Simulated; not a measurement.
# Cd_Ca in CaO (Fm-3m): charge-transition levels and formation energies

Charge states of Cd_Ca in CaO (Fm-3m), set against the band edges. Model: a cell of 54 host atoms with 1 Ca taken out and 1 Cd put in.

Program: an electronic-structure code. Level of theory: place-levels on r2SCAN runs: charge-transition levels and formation energies with image-charge correction and potential alignment at the atomic sites; PAW set soft_1. Results are calculated unless marked as measured.

### 1. Starting point

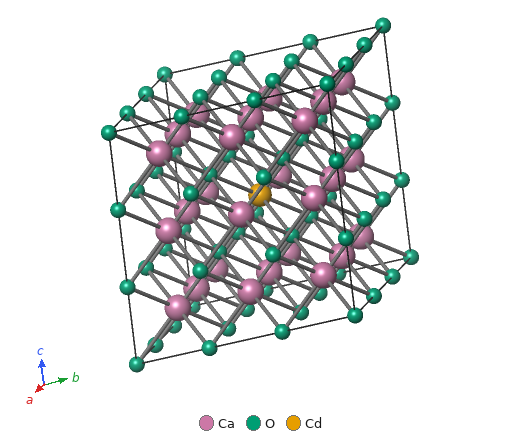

The starting structure, seen slightly off an axis (calcium pink, oxygen teal, cadmium orange). Bonds to atoms that aren't drawn are left out. Some periodic images of atoms are drawn too.

The cell holds 54 atoms: 26 Ca, 27 O and 1 Cd. Cell: a = 10.173 Å, b = 10.173 Å, c = 10.173 Å, α = 60.0°, β = 60.0°, γ = 60.0°. It derives from CaO (space group Fm-3m). Nearest the centre at fractional (0.667, 0.667, 0.333): Cd51 at 0.00 Å, O28 at 2.40 Å, O44 at 2.40 Å, O32 at 2.40 Å, O34 at 2.40 Å, O46 at 2.40 Å, O50 at 2.40 Å, Ca21 at 3.39 Å.

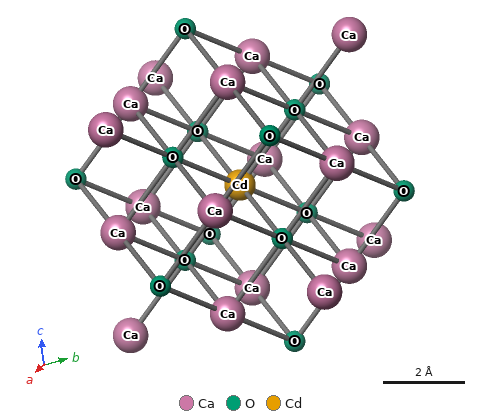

The atoms within 5 Å of the centre.

Known beforehand: the electronic dielectric constant, 3.85, and the static one, 16.67, computed on the host (DFPT, PBEsol, on the r2SCAN cell), and a cell off the functional's own equilibrium shifts the ionic part.

The cell's shortest repeat is 10.2 Å.

### 2. Charge states

A transition level is the Fermi level at which two charge states cost the same, so each charge needs its own total energy, at its own relaxed structure.

Each atom starts 0.05 Å or so off its site in a random direction: a symmetric start keeps its symmetry, and would miss off-centre moves and Jahn–Teller distortions. Forces are taken at one point at (¼, ¼, ¼). The cell holds 1 electron more than the neutral one, with a uniform background that keeps it neutral on the whole. The electron count is odd, so at least one spin is unpaired; this run locks the moment at 1 μB.

The sampling was tested on the host first: at the k-points planned (1x1x1 shifted 0.25 0.25 0.25) its energy lies 0.005 eV an atom from the dense-mesh value, under the bound of 0.02 eV set for this test; that bounds the host's error, not the defect's.

One state's input; the others differ in charge, spin, start and seed, and in occupations where the table says so.

The input, qm1_M1.relax/input.yaml:

```yaml
crystal:
  lattice:
    - [0.0, 7.19307716, 7.19307716]
    - [7.19307716, 0.0, 7.19307716]
    - [7.19307716, 7.19307716, 0.0]
  atoms:
    - { symbol: Ca, position: [0.0, 0.0, 0.0] }
    - { symbol: O, position: [0.16666667, 0.16666667, 0.16666667] }
[... 6 atom lines left out ...]
    - { symbol: Ca, position: [0.0, 0.33333333, 0.33333333] }
[... 3 atom lines left out ...]
    - { symbol: Ca, position: [0.0, 0.66666667, 0.0] }
[... 1 atom line left out ...]
    - { symbol: Ca, position: [0.0, 0.66666667, 0.33333333] }
[... 5 atom lines left out ...]
    - { symbol: Ca, position: [0.33333333, 0.0, 0.33333333] }
[... 4 atom lines left out ...]
    - { symbol: O, position: [0.5, 0.5, 0.16666667] }
[... 1 atom line left out ...]
    - { symbol: O, position: [0.5, 0.5, 0.5] }
[... 3 atom lines left out ...]
    - { symbol: O, position: [0.5, 0.83333333, 0.16666667] }
    - { symbol: Ca, position: [0.33333333, 0.66666667, 0.33333333] }
    - { symbol: O, position: [0.5, 0.83333333, 0.5] }
    - { symbol: Ca, position: [0.33333333, 0.66666667, 0.66666667] }
[... 1 atom line left out ...]
    - { symbol: Ca, position: [0.66666667, 0.0, 0.0] }
[... 1 atom line left out ...]
    - { symbol: Ca, position: [0.66666667, 0.0, 0.33333333] }
[... 4 atom lines left out ...]
    - { symbol: O, position: [0.83333333, 0.5, 0.16666667] }
    - { symbol: Ca, position: [0.66666667, 0.33333333, 0.33333333] }
    - { symbol: O, position: [0.83333333, 0.5, 0.5] }
    - { symbol: Ca, position: [0.66666667, 0.33333333, 0.66666667] }
[... 1 atom line left out ...]
    - { symbol: Ca, position: [0.66666667, 0.66666667, 0.0] }
    - { symbol: O, position: [0.83333333, 0.83333333, 0.16666667] }
    - { symbol: Cd, position: [0.66666667, 0.66666667, 0.33333333] }
[... 1 atom line left out ...]
    - { symbol: Ca, position: [0.66666667, 0.66666667, 0.66666667] }
    - { symbol: O, position: [0.83333333, 0.83333333, 0.83333333] }
  host:
    repeats: [3, 3, 3]
    atoms:
      - { symbol: Ca, position: [0.0, 0.0, 0.0] }
      - { symbol: O, position: [0.5, 0.5, 0.5] }
total_charge: -1
basis:
  ecutwfc: 500
  xc_grid: 2
hamiltonian:
  xc: r2scan
  pseudopotentials: { kind: paw, paw: { folder: soft_1 } }
kpoints:
  mp_grid: { grid: [1, 1, 1], shift: [0.25, 0.25, 0.25] }
magnetization:
  spin_polarized: true
  initial_magnetization: 1
  spin_locking: { lock_magnetization: hard }
scf:
  occupations: { method: fixed }
  max_iter: 60
output:
  forces: true
  charged_corrections:
    epsilon: 3.85
    static_epsilon: 16.67
    defect_position: [0.666667, 0.666667, 0.333333]
relax:
  f_tol: 0.02
  max_steps: 80
  random_displacement: { amplitude: 0.05, seed: 8338 }
checkpoint:
  write: "../qm1_M1.relax.run"
  compress: false
  write_wavefunctions: true
  write_every: 100000
```

On the command line:

```bash
dft run input.yaml --threads 4 --pin off --max-ram 15073MiB --backend cpu --events-out ev --progress --plain --runs-dir out
```

The relaxed structure is kept and the sampling changed to a 2×2×2 shifted mesh.

The run of this state that the levels use, under r2SCAN:

The input, qm1_M1.point/input.yaml:

```yaml
crystal:
  checkpoint: "../qm1_M1.relax.run"
  host: checkpoint
total_charge: -1
basis:
  ecutwfc: 500
  xc_grid: 2
hamiltonian:
  xc: r2scan
  pseudopotentials: { kind: paw, paw: { folder: soft_1 } }
kpoints:
  mp_grid: { grid: [2, 2, 2], shift: [0.5, 0.5, 0.5] }
magnetization:
  spin_polarized: true
  initial_magnetization: 1
  spin_locking: { lock_magnetization: hard }
scf:
  occupations: { method: fermi_dirac, width: 0.01 }
  max_iter: 60
output:
  forces: true
  eigenvalues: true
  charged_corrections:
    epsilon: 3.85
    static_epsilon: 16.67
    defect_position: [0.666667, 0.666667, 0.333333]
  eigenstates: { localisation: true }
  populations: true
  efg: {}
  band_densities: [{ bands: [v1, v1] }, { bands: [c1, c1] }]
  write_density: true
  write_potential: true
  volumetric_format: npy
checkpoint:
  read: "../qm1_M1.relax.run"
  write: "../qm1_M1.point.run"
  compress: false
  write_wavefunctions: false
  write_every: 100000
```

Relaxations under r2SCAN at one point at (¼, ¼, ¼); times on 4 threads of Arm Neoverse V1, shared host:

| charge | moment (μB) | occupations | outcome | steps | largest displacement against the far atoms (Å) | time |
| --- | --- | --- | --- | --- | --- | --- |
| −1 | 1 | fixed | converged | 7 | 0.16 | 5.5 min |
| 0 | 0 | fixed | converged | 4 | 0.02 | 85 s |
| +1 | 1 | fixed | converged | 5 | 0.02 | 5.3 min |

Single points under r2SCAN at a 2×2×2 shifted mesh; times on 4 threads of Arm Neoverse V1, shared host:

| charge | moment (μB) | occupations | outcome | time |
| --- | --- | --- | --- | --- |
| −1 | 1 | fermi-dirac | converged | 4.7 min |
| 0 | 0 | fermi-dirac | converged | 1.9 min |
| +1 | 1 | fermi-dirac | converged | 4.9 min |

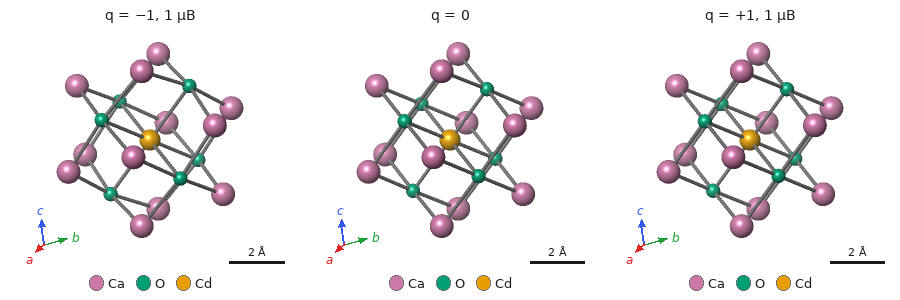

The structures near the centre after relaxation with r2SCAN, by charge.

Distances (Å) from Cd51 to the nearest atoms after relaxation with r2SCAN:

| charge | moment (μB) | 1. | 2. | 3. | 4. | 5. | 6. |
| --- | --- | --- | --- | --- | --- | --- | --- |
| −1 | 1 | O 2.56 | O 2.56 | O 2.56 | O 2.56 | O 2.56 | O 2.56 |
| 0 | 0 | O 2.41 | O 2.41 | O 2.41 | O 2.42 | O 2.42 | O 2.42 |
| +1 | 1 | O 2.40 | O 2.40 | O 2.41 | O 2.41 | O 2.41 | O 2.41 |

### 3. Levels against the band edges, r2SCAN

A charged cell interacts with its images and the background, and its potential has another zero than the host's. place-levels removes the first by a point-charge model, screened by the static dielectric constant since the ions have relaxed around the charge, and the second by comparing potentials at atoms far from the defect.

The host is a run of the defect-free crystal in the same cutoffs, grids and k-points, so that basis and sampling errors cancel in part in the differences. The host is run in a cell of 2 atoms on a matching mesh. Its band edges are searched through the zone by a band path, so the gap is smaller than, or equal to, that on the mesh. Chemical potentials are energies per atom of Ca (fcc) and Cd (hcp), run with the same functional and cutoff.

The input, levels.point.yaml:

```yaml
host:
  run: host.point.run
states: [qm1_M1.point.run, q0.point.run, qp1_M1.point.run]
geometry_from:
  qm1_M1.point.run: qm1_M1.relax.run
  q0.point.run: q0.relax.run
  qp1_M1.point.run: qp1_M1.relax.run
chemical_potentials:
  Ca:
    energy: -1821.671293
    dataset: <sha256 of the dataset>
  Cd:
    energy: -8268.253598
    dataset: "<sha256 of the dataset>"
epsilon: 3.85
static_epsilon: 16.67
vertical:
  - { from: qm1_M1.point.run, to: qm1_M1.point_neutral.run }
  - { from: qp1_M1.point.run, to: qp1_M1.point_neutral.run }
```

On the command line:

```bash
dft place-levels levels.point.yaml -- --threads 4 --pin off --max-ram 15073MiB
```

Numbers of over 12 decimals in the logs are rounded to 6 here.

Output:

```text
[... repeated set-up lines and file paths are left out, and long positions are rounded to six places ...]
(+1/0) 0.000 eV above the valence edge (-0.186 eV without the band-filling correction), 4.197 eV under the conduction edge
(0/-1) 4.403 eV above the valence edge, in the conduction band
formation energy of charge +1: +3.837 eV with the Fermi level at the valence edge
formation energy of charge 0: +3.837 eV with the Fermi level at the valence edge
formation energy of charge -1: +8.240 eV with the Fermi level at the valence edge
vertical -1 to 0: no energy, since no alignment is typed
  the change from vertical[0].from (qm1_M1.point.run) to vertical[0].to (qm1_M1.point_neutral.run): by its potential at epsilon 3.85 it stands at 0.668 0.667 0.333, with an rms radius of about 2.1 Å (1.2 1.2 1.2 Å across the planes of the cell's vectors); [...]
vertical +1 to 0: no energy, since no alignment is typed
  the change from vertical[1].from (qp1_M1.point.run) to vertical[1].to (qp1_M1.point_neutral.run): by its potential at epsilon 3.85 it stands at 0.667 0.668 0.333, with an rms radius of about 5.5 Å (3.2 3.2 3.1 Å across the planes of the cell's vectors); [...]
  edges by r2scan, gap 4.197 eV; the host is sampled to repeats of 20.35 Å
  the defect's cells are sampled to repeats of 20.35 Å, like sampling
  charge +1: -71090.5273 eV with its correction of +0.198 eV, at epsilon 16.67, aligned at sites: +0.0604 eV, mean over 21 atomic sites at or beyond 5.09 Å from the defect at [0.6667, 0.6667, 0.3333], with -0.000000 for the charge's moments and without [...]
  states[2] (qp1_M1.point.run): levels filled in part (TS 0.006 eV): its energy is of no whole electron's
  charge 0: +0.000 eV for its dipole among its images, +0.000 omitted
  charge -1: -71071.4363 eV with its correction of +0.010 eV, at epsilon 16.67, aligned at sites: +0.1274 eV, mean over 21 atomic sites at or beyond 5.09 Å from the defect at [0.6667, 0.6667, 0.3333], with -0.000000 for the charge's moments and without [...]
  of states[2] (qp1_M1.point.run): it parts from the run at its places by a charge that spreads by about 3.2 Å along one vector (1.4 Å or more is wide), by its potential at epsilon 3.85, taken for that of held ions (one typed too small widens it), where the [...]
  of states[1] (q0.point.run): its alignment with the host at atomic sites is doubtful: the cell is too small to show whether the defect's potential has decayed: take a larger one
  of states[0] (qm1_M1.point.run): its alignment with the host at atomic sites is doubtful: the cell is too small to show whether the defect's potential has decayed: take a larger one; stability_check_not_made
  of vertical[0].from (qm1_M1.point.run): stability_check_not_made
  vertical[1].from (qp1_M1.point.run): levels filled in part (TS 0.006 eV): its energy is of no whole electron's
  of vertical[1].from (qp1_M1.point.run): stability_check_not_made; [...]
```

Wall time 0.35 s (4 threads of Arm Neoverse V1, shared host).

Levels between the charges placed, in eV above the valence top:

|  | gap (eV) | (+1/0) | (0/−1) |
| --- | --- | --- | --- |
| r2SCAN | 4.20 | 0.00 | 4.40 |

Corrections by state:

| charge | moment (μB) | image terms and alignment (eV) | band filling (eV) | ε used | over the lowest of its charge, as the program ranks them, band filling apart (eV) |
| --- | --- | --- | --- | --- | --- |
| +1 | 1.0 | 0.198 | -0.186 | 16.67 | 0.000 |
| 0 | 0.0 | 0.000 | - | - | 0.000 |
| −1 | 1.0 | 0.010 | - | 16.67 | 0.000 |

The charged structures listed were also run neutral, and place-levels reads from each pair, by the potential or the spins, how wide the charge is by which they differ; that can be the carrier of either run.

| charge | rms radius (Å) | spread where it is widest against the cell (Å) | wide from (Å) | reading |
| --- | --- | --- | --- | --- |
| +1 | 5.5 | 3.17 | 1.44 | wide |
| −1 | 2.1 | 1.21 | 1.44 | narrow |

The neutral runs of these pairs need not share the spin of the lowest neutral state, and very wide values only mean spread over the cell.

From the program's caveats on the states, each cut to its opening words:

- charge +1 (1 μB): it parts from the run at its places by a charge that spreads by about 3.2 Å along one vector (1.4 Å or more is wide), by its potential at epsilon 3.85, taken [...]
- charge +1 (1 μB): a band-filling correction moves a carrier to the host's band edge, which changes its energy by -0.186 eV
- charge +1 (1 μB), 0, −1 (1 μB): its alignment with the host at atomic sites is doubtful: the cell is too small to show whether the defect's potential has decayed: take a larger one
- charge +1 (1 μB), −1 (1 μB): flagged: stability check not made

The host's formation energy from the elements is -3.216 eV per atom; it sets how far the chemical potentials can move.

Formation energies (eV), Ca-rich (Δμ(Ca) = 0.00 eV, Δμ(O) = -6.43 eV, Δμ(Cd) = 0.00 eV):

| charge | Fermi level at the valence top | at the conduction bottom |
| --- | --- | --- |
| +1 | 3.84 | 8.03 |
| 0 | 3.84 | 3.84 |
| −1 | 8.24 | 4.04 |

Formation energies (eV), O-rich (Δμ(O) = 0.00 eV, Δμ(Ca) = -6.43 eV, Δμ(Cd) = 0.00 eV):

| charge | Fermi level at the valence top | at the conduction bottom |
| --- | --- | --- |
| +1 | -2.60 | 1.60 |
| 0 | -2.60 | -2.60 |
| −1 | 1.81 | -2.39 |

### 4. The same at the relaxations' own k-points

The relaxations' own energies give the levels at their sampling, for comparison.

The input, levels.relax_mesh.yaml:

```yaml
host:
  run: host.relax.run
states: [qm1_M1.relax.run, q0.relax.run, qp1_M1.relax.run]
chemical_potentials:
  Ca:
    energy: -1821.671293
    dataset: <sha256 of the dataset>
  Cd:
    energy: -8268.253598
    dataset: "<sha256 of the dataset>"
```

On the command line:

```bash
dft place-levels levels.relax_mesh.yaml -- --threads 4 --pin off --max-ram 15073MiB
```

Output:

```text
(+1/0) 0.010 eV beneath the valence edge (-0.132 eV without the band-filling correction), in the valence band
(0/-1) 4.335 eV above the valence edge, in the conduction band
formation energy of charge +1: +3.847 eV with the Fermi level at the valence edge
formation energy of charge 0: +3.837 eV with the Fermi level at the valence edge
formation energy of charge -1: +8.172 eV with the Fermi level at the valence edge
  edges by r2scan, gap 4.183 eV; the host is sampled to repeats of 10.17 Å
[... the lines on each state left out ...]
```

Elapsed: 0.12 s, on 4 threads.

Levels between neighbouring charges, in eV above the valence top:

|  | gap (eV) | (+1/0) | (0/−1) |
| --- | --- | --- | --- |
| one point at (¼, ¼, ¼) | 4.18 | -0.01 | 4.34 |
| a 2×2×2 shifted mesh | 4.20 | 0.00 | 4.40 |

Going from one point at (¼, ¼, ¼) to a 2×2×2 shifted mesh moves the levels that carry no band-filling term by up to 0.07 eV and formation energies against the elements by up to 0.07 eV; band-filling terms, which differ between samplings, are in these energies.

### 5. Outcome

* gap of the host: 4.20 eV (r2SCAN)
* level (plus 1/0): 0.00 eV above the valence top (-0.19 eV above the valence top without the band-filling term)
* level (0/minus 1): 4.40 eV above the valence top, past the conduction bottom
* lowest of the charges placed, just above the valence top (0.02 eV): 0
* lowest of the charges placed, just below the conduction bottom (0.02 eV): 0
* lowest formation energy at mid-gap of the charges run, Ca-rich: 3.84 eV
* lowest formation energy at mid-gap of the charges run, O-rich: -2.60 eV

In words: Of the charges placed (−1, 0 and +1), 0 is the lowest from 0.02 eV above the valence top to 0.02 eV below the conduction bottom, a gap of 4.20 eV. States placed: +1 at 1 μB; 0 at 0 μB; −1 at 1 μB. Other spin states or structures, where not listed, weren't placed. The program finds carriers beyond a band edge of the host and adds a band-filling term at charge +1 (-0.19 eV); steps to such a charge show no bound level, and a defect level inside a band would be read the same way. Cd is taken at its element; compounds, which aren't counted here, bound the chemical potentials and would shift these formation energies. The lowest formation energy (O-rich) is negative across the gap, so the defect would form by itself: these chemical potentials lie beyond what competing compounds allow, or the host is unstable against it. Going from one point at (¼, ¼, ¼) to a 2×2×2 shifted mesh moves the levels that carry no band-filling term by up to 0.07 eV and formation energies against the elements by up to 0.07 eV; band-filling terms, which differ between samplings, are in these energies. The program doubts the alignment of potentials for at least one state, a sign that the cell is small. Limits: r2SCAN makes the gap too small and tends to spread out bound carriers; where a gas molecule sets a chemical potential or the host's formation energy, its binding is uncorrected; spin–orbit coupling, which can matter with heavy atoms, is left out.

[Logs are printed without paths, hosts, clocks, repeated set-up lines and the standing remarks that a program may print on its own settings, such as how far it seeks lower states.]

[Hosts, paths, dates, database ids (printed as entryN), source tags and the programs' standing remarks are cut or masked in the printed files.]

[Where a table of states has a column of steps, it counts the stored structures, which are thinned; the runs took as many ionic steps or more.]

[A defect's name tells the site on which it was built; relaxed atoms can leave that site.]

[For some hosts the program warned that the k-mesh of the response run may be too coarse for force constants and the static dielectric constant; such warnings are not shown here.]
